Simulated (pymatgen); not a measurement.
# LiCN seen with X-rays and with neutrons

LiCN (space group Pnma, No. 62), a = 8.730 Å, b = 3.730 Å and c = 6.520 Å. The two patterns below are simulations from the same structure, for Cu Kα₁ radiation (1.5406 Å) and neutrons of 2.52 Å (without magnetic scattering). The axis Q = 4π sin θ/λ doesn’t depend on the wavelength, so lines of the same planes stand at the same place.

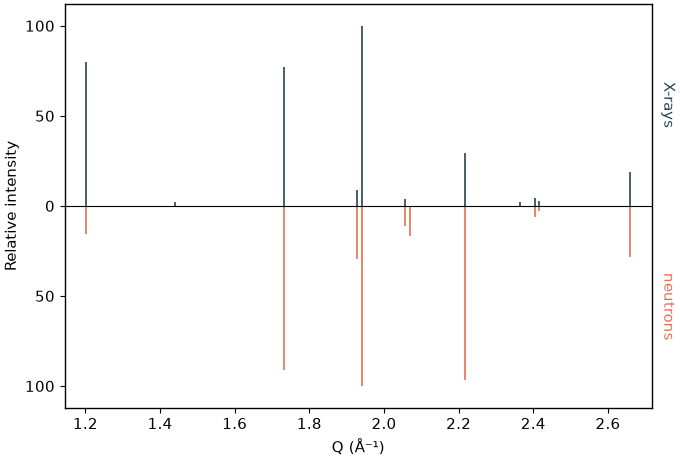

(011), at d = 3.238 Å, is the strongest line with both in the range shown. (210) goes from 29 % with X-rays to 97 % with neutrons. (101) goes from 80 % with X-rays to 16 % with neutrons. X-rays scatter from electrons, so N with 7 of them outweighs Li with 3, and the atoms' scattering falls off towards high Q. Neutrons scatter from nuclei, without such a fall-off, and with scattering lengths that have nothing to do with the number of electrons: 9.4 fm for N, 6.6 fm for C and −1.9 fm for Li. The negative sign of Li means a phase opposite to that of the other nuclei. The X-ray pattern was computed with B factors of 0.4 to 0.6 Å², the neutron pattern with B factors of 0.6 to 0.7 Å². Both patterns are scaled to their strongest line in the range shown; lines under about 2 % are missing.

What the underlying runs cost (pymatgen, LiCN), all on 1 thread of Arm Neoverse V1, shared host:

| run | wall time |
| --- | --- |
| X-ray powder pattern | 1.4 s |
| neutron powder pattern | 1.4 s |
